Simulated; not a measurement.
# Atoms in TiO

TiO in the hexagonal space group P6̄2m, with a = 4.916 Å and c = 2.804 Å. The picture shows the structure after relaxing cell and atoms with LDA.

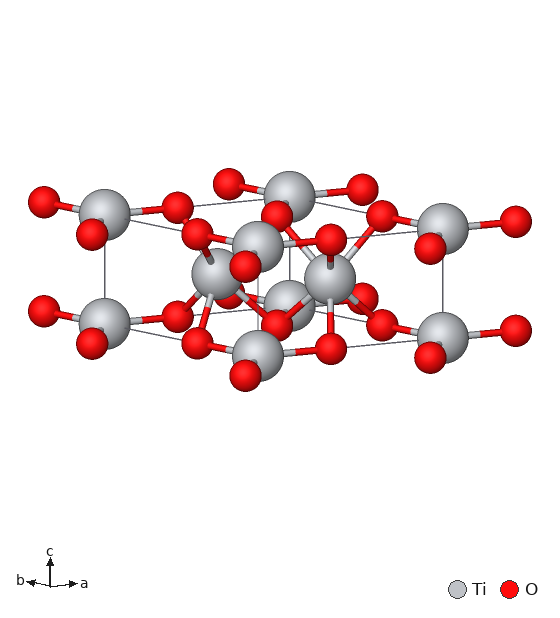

Atoms beyond the cell are drawn where they complete the neighbours of those inside.

Of the 3 Ti atoms in the cell, 2 have six O neighbours, 2.06 Å away, at the corners of a trigonal prism. The other 1 has three O neighbours, 1.94 Å away, in a flat triangle. Each O is bound to five Ti. The bonds link all atoms into one three-dimensional net.

With 3 formula units in a cell of 58.7 Å³ the density is 5.42 g/cm³. Whether TiO takes this structure at room conditions isn't tested here.

Run time: 2 min on 1 thread of AMD EPYC 7R43 (Zen 3), shared host (cell relaxation, LDA, TiO, 6 atoms, k-mesh 9×9×13, cutoff 420 eV).
